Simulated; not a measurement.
# AlH4+ (triplet): one geometry, many settings at distance Al1–H5 = 1.310 Å

Aim: run AlH4+ (triplet) at one geometry under a spread of methods and options, and see what each costs and gives.

Method: the settings change from run to run; program: unnamed code, Gaussian basis.

21 further runs of the same task are left out: 12 for a known fault of the program, 8 that didn't finish, 1 set aside as unsound or not needed.

**1. What is computed**

The geometry derives from a PBE0/def2-TZVP stationary point (not a proven minimum). One bond is set to the value named and the two fragments are kept rigid.

5 atoms, charge 1, spin multiplicity 3.

Atoms are counted from 1 here; the program's logs count them from 0.

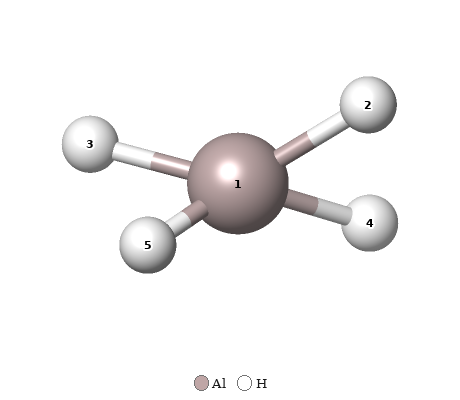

The structure; aluminium light grey, hydrogen white; atoms are numbered from 1 in the order of the file.

**2. MRCISD+Q(2,3)/cc-pVDZ**

File in.yaml:

```yaml
crystal:
  periodic: [false, false, false]
  atoms:
    - {symbol: Al, position_ang: [0.004376, -0.009712, -0.004296]}
    - {symbol: H, position_ang: [0.625556, 1.400717, 0.621620]}
    - {symbol: H, position_ang: [-0.620578, -1.417128, 0.624638]}
    - {symbol: H, position_ang: [-0.625519, 1.393809, -0.636995]}
    - {symbol: H, position_ang: [0.503413, -1.117410, -0.494264]}
basis:
  gaussian: {orbitals: cc-pVDZ}
total_charge: 1
magnetization: {spin_polarized: false, initial_magnetization: 2}
correlation: {method: fic_mrcisd_q, electrons: outside_noble_gas, active_space: {window: {electrons: 2, orbitals: 3}}}
```

Started as:

```console
$ dft run in.yaml --threads 1 --pin off --events-out ev --progress --plain --max-ram 2393MiB
```

Log:

```text
Functional definition: HF
  name "HF"
  cite "Fock, Z. Phys. 61, 126 (1930) doi:10.1007/BF01340294"
  parent pbe
  exchange = exact_x
  correlation = 0
354 factors; integrals over basis functions are off by at most 1.2e-3 eV
mean field evaluation 1: about -6631.3969 eV, gradient 7.9e0 eV
mean field evaluation 2: about -6631.3989 eV, gradient 7.9e0 eV
mean field evaluation 4: about -6631.9376 eV, gradient 7.0e-1 eV
mean field evaluation 8: about -6631.9572 eV, gradient 4.9e-3 eV
mean field -6631.95716400 eV, -243.7199304749 hartree, gradient 5.6e-6 eV, S^2 2.000000; 0 other end points of the search recorded, 0 dependent functions left out
reference -6631.95716400 eV, -243.7199304749 hartree; 9, 7 occupied and 29, 31 virtual orbitals, 354 factors
state -6631.95716400 eV, -243.7199304749 hartree
contracted CI cycle   1: correlation 0.00000000 eV, 0.0000000000 hartree, residual 1.18e1 eV
contracted CI cycle   2: correlation -2.56508595 eV, -0.0942651700 hartree, residual 1.98e0 eV
contracted CI cycle   3: correlation -2.65202542 eV, -0.0974601367 hartree, residual 5.75e-1 eV
contracted CI cycle   4: correlation -2.66092420 eV, -0.0977871606 hartree, residual 2.22e-1 eV
contracted CI cycle   5: correlation -2.66224261 eV, -0.0978356115 hartree, residual 7.47e-2 eV
contracted CI cycle   6: correlation -2.66242658 eV, -0.0978423721 hartree, residual 3.02e-2 eV
contracted CI cycle   7: correlation -2.66245343 eV, -0.0978433590 hartree, residual 1.22e-2 eV
contracted CI cycle   8: correlation -2.66245735 eV, -0.0978435028 hartree, residual 4.91e-3 eV
contracted CI cycle   9: correlation -2.66245792 eV, -0.0978435238 hartree, residual 1.67e-3 eV
contracted CI cycle  10: correlation -2.66245798 eV, -0.0978435261 hartree, residual 5.02e-4 eV
state -6631.95716400 eV, -243.7199304749 hartree; corrected -6634.80969963 eV, -243.8247592259 hartree
WARN: 1 active orbitals are nearly empty or full. The corrections depend on them more than the energy does, and are more stable in an active space without them
Total energy: -6634.80969963 eV, -243.8247592259 hartree
```

Run time: 0.63 s. Hardware: 1 thread of Arm Neoverse V1, shared host.

From the report: 4 determinants; active occupations 1.00, 1.00, 0.00. The report marks this result as in doubt.

**3. CCSD(T) on ROHF/cc-pVDZ**

in.yaml, as its differences from that of step 2:

```diff
@@ -12,2 +12,4 @@
 magnetization: {spin_polarized: false, initial_magnetization: 2}
-correlation: {method: fic_mrcisd_q, electrons: outside_noble_gas, active_space: {window: {electrons: 2, orbitals: 3}}}
+correlation: {method: ccsd_t, electrons: valence}
+scf: {lower_state_search: off}
+output: {forces: true}
```

Launched as before.

Log:

```text
Functional definition: HF
  name "HF"
  cite "Fock, Z. Phys. 61, 126 (1930) doi:10.1007/BF01340294"
  parent pbe
  exchange = exact_x
  correlation = 0
these checks for a lower state are left out or cut short: starts, cluster_reference, orbital_swaps, neighbouring_geometries, increment
354 factors; integrals over basis functions are off by at most 1.2e-3 eV
mean field evaluation 1: about -6631.3969 eV, gradient 7.9e0 eV
mean field evaluation 2: about -6631.3989 eV, gradient 7.9e0 eV
mean field evaluation 4: about -6631.9376 eV, gradient 7.0e-1 eV
mean field evaluation 8: about -6631.9572 eV, gradient 4.9e-3 eV
mean field -6631.95716400 eV, -243.7199304749 hartree, gradient 5.6e-6 eV, S^2 2.000000; 0 other end points of the search recorded, 0 dependent functions left out
5 core orbitals not correlated: weight in the atoms' cores, before any rotation towards them, 1.000 or more for the frozen orbitals, at most 0.000 for the correlated occupied ones
reference -6631.95716400 eV, -243.7199304749 hartree; 4, 2 occupied and 29, 31 virtual orbitals, 354 factors
second order -1.90929982 eV of doubles, -0.17549594 eV of singles
cycle   1  -2.54164191 eV  change   -4.5e-1 eV  update   5.6e-2
cycle   2  -2.74188201 eV  change   -2.0e-1 eV  update   2.6e-2
cycle   3  -2.75807709 eV  change   -1.6e-2 eV  update   1.1e-2
cycle   4  -2.76239191 eV  change   -4.3e-3 eV  update   3.9e-3
cycle   5  -2.76193519 eV  change    4.6e-4 eV  update   1.6e-3
cycle   6  -2.76228384 eV  change   -3.5e-4 eV  update   6.9e-4
cycle   7  -2.76252798 eV  change   -2.4e-4 eV  update   2.7e-4
cycle   8  -2.76238269 eV  change    1.5e-4 eV  update   8.5e-5
cycle   9  -2.76236951 eV  change    1.3e-5 eV  update   3.3e-5
cycle  10  -2.76238380 eV  change   -1.4e-5 eV  update   1.2e-5
cycle  11  -2.76238628 eV  change   -2.5e-6 eV  update   4.3e-6
cycle  12  -2.76238438 eV  change    1.9e-6 eV  update   1.3e-6
cycle  13  -2.76238447 eV  change   -9.2e-8 eV  update   4.2e-7
perturbative correction -0.04453654 eV, -0.0016366877 hartree
the calculation of the forces begins
Total energy: -6634.76408501 eV, -243.8230829195 hartree
Atom 0 at     0.004376    -0.009712    -0.004296 Å, force    -2.089394     6.345588     2.042048 eV/Å
Atom 1 at     0.625556     1.400717     0.621620 Å, force    -0.042735     0.090871     0.120100 eV/Å
Atom 2 at    -0.620578    -1.417128     0.624638 Å, force    -0.348779    -0.566468     0.349799 eV/Å
Atom 3 at    -0.625519     1.393809    -0.636995 Å, force    -0.120852     0.090439     0.041512 eV/Å
Atom 4 at     0.503413    -1.117410    -0.494264 Å, force     2.601761    -5.960430    -2.553459 eV/Å
Dipole moment:    -0.087401    -0.020863     0.086992 e Å
Checks for a lower state left out: starts, cluster_reference, orbital_swaps, neighbouring_geometries, increment
```

It took 1.2 s on 1 thread of Arm Neoverse V1, shared host.

From the report: correlation -2.8069 eV; T1 0.034; largest double amplitude 0.05.

**4. BCCD(T) on ROHF/6-31++G****

in.yaml, as its differences from that of step 3:

```diff
@@ -9,7 +9,7 @@
 basis:
-  gaussian: {orbitals: cc-pVDZ}
+  gaussian: {orbitals: "6-31++G**", point_charges: [{charge: 0.50, position_ang: [4.431, 0.352, -0.164]}]}
 total_charge: 1
 magnetization: {spin_polarized: false, initial_magnetization: 2}
-correlation: {method: ccsd_t, electrons: valence}
-scf: {lower_state_search: off}
+correlation: {method: bccd_t, electrons: valence}
+scf: {lower_state_search: full}
 output: {forces: true}
```

The command is unchanged.

Log:

```text
Functional definition: HF
  name "HF"
  cite "Fock, Z. Phys. 61, 126 (1930) doi:10.1007/BF01340294"
  parent pbe
  exchange = exact_x
  correlation = 0
402 factors; integrals over basis functions are off by at most 1.1e-3 eV
mean field evaluation 1: about -6629.4280 eV, gradient 8.3e0 eV
mean field evaluation 2: about -6629.4355 eV, gradient 8.4e0 eV
mean field evaluation 4: about -6630.0270 eV, gradient 8.0e-1 eV
mean field evaluation 8: about -6630.0474 eV, gradient 4.2e-3 eV
mean field evaluation 16: about -6630.0363 eV, gradient 2.1e-1 eV
mean field evaluation 32: about -6630.0474 eV, gradient 5.3e-6 eV
mean field evaluation 64: about -6630.0474 eV, gradient 5.0e-6 eV
mean field -6630.04736256 eV, -243.6497465664 hartree, gradient 3.7e-6 eV, S^2 2.000000; 4 other end points of the search recorded, 0 dependent functions left out
5 core orbitals not correlated: weight in the atoms' cores, before any rotation towards them, 1.000 or more for the frozen orbitals, at most 0.000 for the correlated occupied ones
reference -6630.04736256 eV, -243.6497465664 hartree; 4, 2 occupied and 38, 40 virtual orbitals, 402 factors
second order -1.80109128 eV of doubles, -0.14971425 eV of singles
cycle   1  -2.34689553 eV  change   -3.9e-1 eV  update   5.3e-2
cycle   2  -2.51521234 eV  change   -1.7e-1 eV  update   2.5e-2
cycle   3  -2.52748812 eV  change   -1.2e-2 eV  update   1.1e-2
cycle   4  -2.53098947 eV  change   -3.5e-3 eV  update   4.5e-3
cycle   5  -2.53066225 eV  change    3.3e-4 eV  update   2.0e-3
cycle   6  -2.53067257 eV  change   -1.0e-5 eV  update   8.2e-4
cycle   7  -2.53072971 eV  change   -5.7e-5 eV  update   3.1e-4
cycle   8  -2.53056935 eV  change    1.6e-4 eV  update   9.6e-5
cycle   9  -2.53053887 eV  change    3.0e-5 eV  update   3.7e-5
cycle  10  -2.53055017 eV  change   -1.1e-5 eV  update   1.5e-5
cycle  11  -2.53055254 eV  change   -2.4e-6 eV  update   5.4e-6
cycle  12  -2.53055209 eV  change    4.5e-7 eV  update   2.1e-6
cycle  13  -2.53055200 eV  change    9.4e-8 eV  update   8.3e-7
perturbative correction -0.03922782 eV, -0.0014415958 hartree
the calculation of the forces begins
Total energy: -6632.61714237 eV, -243.7441842328 hartree
Atom 0 at     0.004376    -0.009712    -0.004296 Å, force    -2.383163     6.400048     2.137033 eV/Å
Atom 1 at     0.625556     1.400717     0.621620 Å, force    -0.082278    -0.134107     0.058621 eV/Å
Atom 2 at    -0.620578    -1.417128     0.624638 Å, force    -0.395307    -0.530283     0.385714 eV/Å
Atom 3 at    -0.625519     1.393809    -0.636995 Å, force    -0.141211     0.061799     0.007462 eV/Å
Atom 4 at     0.503413    -1.117410    -0.494264 Å, force     2.669338    -5.820268    -2.570874 eV/Å
Dipole moment:    -0.180976    -0.035879     0.081675 e Å
```

It took 3 s on 1 thread of Arm Neoverse V1, shared host.

From the report: correlation -2.5698 eV; largest double amplitude 0.03.

**5. CCSD on UHF/def2-TZVP**

File in.yaml:

```yaml
crystal:
  periodic: [false, false, false]
  atoms:
    - {symbol: Al, position_ang: [0.004376, -0.009712, -0.004296]}
    - {symbol: H, position_ang: [0.625556, 1.400717, 0.621620]}
    - {symbol: H, position_ang: [-0.620578, -1.417128, 0.624638]}
    - {symbol: H, position_ang: [-0.625519, 1.393809, -0.636995]}
    - {symbol: H, position_ang: [0.503413, -1.117410, -0.494264]}
basis:
  gaussian: {orbitals: def2-TZVP, fitting: {mean_field: def2-universal-jkfit}}
total_charge: 1
magnetization: {spin_polarized: true, initial_magnetization: 2}
correlation: {method: ccsd, electrons: outside_noble_gas}
scf: {lower_state_search: off}
output: {forces: true}
```

Launched as before.

Log:

```text
Functional definition: HF
  name "HF"
  cite "Fock, Z. Phys. 61, 126 (1930) doi:10.1007/BF01340294"
  parent pbe
  exchange = exact_x
  correlation = 0
these checks for a lower state are left out or cut short: starts, cluster_reference, orbital_swaps, neighbouring_geometries, increment
200 factors; integrals over basis functions are off by at most 7.8e-1 eV
mean field evaluation 1: about -6631.7448 eV, gradient 8.1e0 eV
mean field evaluation 2: about -6632.4627 eV, gradient 3.0e0 eV
mean field evaluation 4: about -6632.6095 eV, gradient 3.7e-1 eV
mean field evaluation 8: about -6632.6152 eV, gradient 1.1e-6 eV
mean field -6632.61516202 eV, -243.7441114562 hartree, gradient 1.1e-6 eV, S^2 2.039216; 0 other end points of the search recorded, 0 dependent functions left out
5 core orbitals not correlated: weight in the atoms' cores, before any rotation towards them, 1.000 or more for the frozen orbitals, at most 0.000 for the correlated occupied ones
reference -6632.61516202 eV, -243.7441114562 hartree; 4, 2 occupied and 52, 54 virtual orbitals, 200 factors
second order -1.92350220 eV of doubles, -0.00000000 eV of singles
cycle   1  -2.36785012 eV  change   -4.4e-1 eV  update   5.9e-2
cycle   2  -2.61157326 eV  change   -2.4e-1 eV  update   2.9e-2
cycle   3  -2.63109705 eV  change   -2.0e-2 eV  update   1.0e-2
cycle   4  -2.63647438 eV  change   -5.4e-3 eV  update   3.6e-3
cycle   5  -2.63589056 eV  change    5.8e-4 eV  update   1.5e-3
cycle   6  -2.63618621 eV  change   -3.0e-4 eV  update   6.9e-4
cycle   7  -2.63651612 eV  change   -3.3e-4 eV  update   2.7e-4
cycle   8  -2.63635519 eV  change    1.6e-4 eV  update   8.8e-5
cycle   9  -2.63635227 eV  change    2.9e-6 eV  update   3.6e-5
cycle  10  -2.63637159 eV  change   -1.9e-5 eV  update   1.3e-5
cycle  11  -2.63637510 eV  change   -3.5e-6 eV  update   4.8e-6
cycle  12  -2.63637074 eV  change    4.4e-6 eV  update   1.8e-6
cycle  13  -2.63637048 eV  change    2.6e-7 eV  update   5.8e-7
the calculation of the forces begins
Total energy: -6635.25153250 eV, -243.8409962844 hartree
Atom 0 at     0.004376    -0.009712    -0.004296 Å, force    -2.130164     6.434521     2.082086 eV/Å
Atom 1 at     0.625556     1.400717     0.621620 Å, force    -0.082735     0.013886     0.073048 eV/Å
Atom 2 at    -0.620578    -1.417128     0.624638 Å, force    -0.296845    -0.499364     0.297808 eV/Å
Atom 3 at    -0.625519     1.393809    -0.636995 Å, force    -0.073621     0.013937     0.082217 eV/Å
Atom 4 at     0.503413    -1.117410    -0.494264 Å, force     2.583365    -5.962979    -2.535159 eV/Å
Dipole moment:    -0.086355    -0.024045     0.085970 e Å
Checks for a lower state left out: starts, cluster_reference, orbital_swaps, neighbouring_geometries, increment
```

Run time: 2.1 s. Hardware: 1 thread of Arm Neoverse V1, shared host.

From the report: ⟨S²⟩ of the determinant 2.039 (pure triplet: 2.00); correlation -2.6364 eV; T1 0.023; largest double amplitude 0.04.

(Part 1 of 2 ends here.)
